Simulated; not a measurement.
# Single-point calculation, with input and output: CH$_{4}$OS

System: CH$_{4}$OS.
Method: RHF-CCSD(T), frozen core/def2-TZVPP.

The geometry comes from this level: PBE0-D4/def2-TZVP.

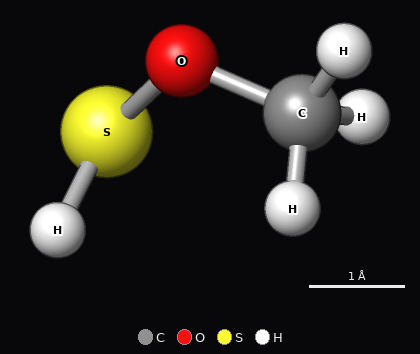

Figure 1. The structure as given in the input (ball-and-stick view, seen at a tilt). Bond lengths as drawn: C–H 1.09 to 1.10 Å, C–O 1.42 Å, H–S 1.35 Å and O–S 1.65 Å.

**Results in brief**

- outcome: converged
- total energy: −13966.4846 eV
- mean-field energy: −13948.7781 eV
- CCSD correlation: −17.0318 eV
- (T) correction: −0.6746 eV
- T1 diagnostic: 0.012
- SCF solution under orbital rotations: stable
- hardware: 2 threads of Arm Neoverse V1, 23 GiB of memory available, shared host
- wall time: 20 s (CPU time 38 s)
- peak memory: 1.2 GiB

**Input file**
```yaml
crystal:
  periodic: [false, false, false]
  atoms:
    - {symbol: C, position_ang: [-0.701756, 0.395185, -0.002158]}
    - {symbol: O, position_ang: [0.537301, 0.321570, 0.684137]}
    - {symbol: S, position_ang: [1.326103, -1.113630, 0.520778]}
    - {symbol: H, position_ang: [-0.550849, 0.376536, -1.086836]}
    - {symbol: H, position_ang: [-1.361696, -0.429151, 0.282113]}
    - {symbol: H, position_ang: [-1.152473, 1.346449, 0.285116]}
    - {symbol: H, position_ang: [1.903369, -0.896958, -0.683150]}
basis:
  gaussian: {orbitals: def2-TZVPP}
correlation: {method: ccsd_t}
```

Launched with:
```bash
dft run in.yaml --threads 2 --pin off --events-out ev --progress --plain --max-ram 4352MiB
```

**Log**
```
Functional definition: HF
  name "HF"
  cite "Fock, Z. Phys. 61, 126 (1930) doi:10.1007/BF01340294"
  parent pbe
  exchange = exact_x
  correlation = 0
939 factors; integrals over basis functions are off by at most 1.0e-3 eV
mean field evaluation 1: about -13946.8716 eV, gradient 2.6e1 eV
mean field evaluation 2: about -13947.1082 eV, gradient 2.6e1 eV
mean field evaluation 4: about -13948.7326 eV, gradient 4.3e0 eV
mean field evaluation 8: about -13948.7778 eV, gradient 2.3e-1 eV
mean field evaluation 16: about -13946.8713 eV, gradient 2.6e1 eV
mean field -13948.77810744 eV, -512.6081406270 hartree, gradient 3.3e-6 eV, S^2 0.000000; 0 other end points of the search recorded, 0 dependent functions left out
7 core orbitals not correlated: weight in the atoms' cores, before any rotation towards them, 1.000 or more for the frozen orbitals, at most 0.000 for the correlated occupied ones
reference -13948.77810744 eV, -512.6081406270 hartree; 10, 10 occupied and 143, 143 virtual orbitals, 939 factors
second order -16.12645664 eV of doubles, -0.00000000 eV of singles
cycle   1  -16.50851213 eV  change   -3.8e-1 eV  update   8.9e-2
cycle   2  -16.94614293 eV  change   -4.4e-1 eV  update   2.7e-2
cycle   3  -17.03911633 eV  change   -9.3e-2 eV  update   1.3e-2
cycle   4  -17.03138109 eV  change    7.7e-3 eV  update   3.1e-3
cycle   5  -17.03163579 eV  change   -2.5e-4 eV  update   1.6e-3
cycle   6  -17.03199658 eV  change   -3.6e-4 eV  update   6.1e-4
cycle   7  -17.03174049 eV  change    2.6e-4 eV  update   3.0e-4
cycle   8  -17.03178812 eV  change   -4.8e-5 eV  update   1.2e-4
cycle   9  -17.03181922 eV  change   -3.1e-5 eV  update   5.1e-5
cycle  10  -17.03178817 eV  change    3.1e-5 eV  update   2.3e-5
cycle  11  -17.03180933 eV  change   -2.1e-5 eV  update   8.9e-6
```

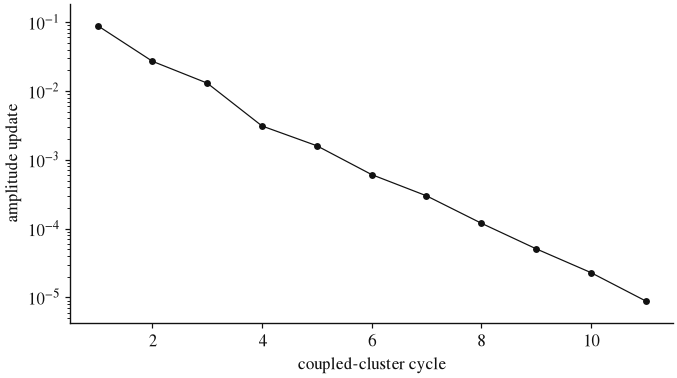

Figure 2. Convergence of the coupled-cluster equations: amplitude update against the coupled-cluster cycle. The residual falls at every step.

```
perturbative correction -0.67463828 eV, -0.0247924996 hartree
Total energy: -13966.48455505 eV, -513.2588405747 hartree
```
